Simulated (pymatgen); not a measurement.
# CsCdBr₃: X-ray powder diffraction

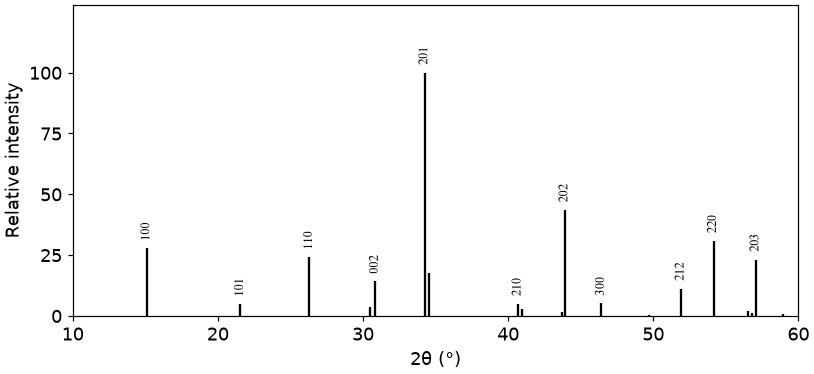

CsCdBr₃ in the hexagonal space group P6₃/mmc, a = 7.861 Å and c = 6.726 Å. This is a computed pattern, not a measured one: kinematic X-ray intensities for Co Kα₁ radiation (1.7890 Å) from 10° to 60°, with the atoms at rest and neutral spherical atoms. Lines under 0.5 % of the strongest are left out.

(201) dominates at 2θ = 34.26° (d = 3.037 Å). The next strongest, (202) at 43.91°, reaches 43 % of it. Towards low angles the pattern ends with (100) at 15.10°, from planes 6.808 Å apart. (201) gathers 12 equivalent planes, which helps it to its height in a powder.

The nine strongest lines:

| 2θ (°) | d (Å) | hkl | planes | relative intensity |
| --- | --- | --- | --- | --- |
| 15.10 | 6.808 | 100 | 6 | 28 |
| 26.31 | 3.930 | 110 | 6 | 24 |
| 30.85 | 3.363 | 002 | 2 | 14 |
| 34.26 | 3.037 | 201 | 12 | 100 |
| 34.51 | 3.015 | 102 | 12 | 18 |
| 43.91 | 2.392 | 202 | 12 | 43 |
| 51.91 | 2.044 | 212 | 24 | 11 |
| 54.15 | 1.965 | 220 | 6 | 31 |
| 57.08 | 1.872 | 203 | 12 | 23 |

Run time: 1.5 s on 1 thread of Arm Neoverse V1, shared host (pymatgen, X-ray powder pattern, CsCdBr3).
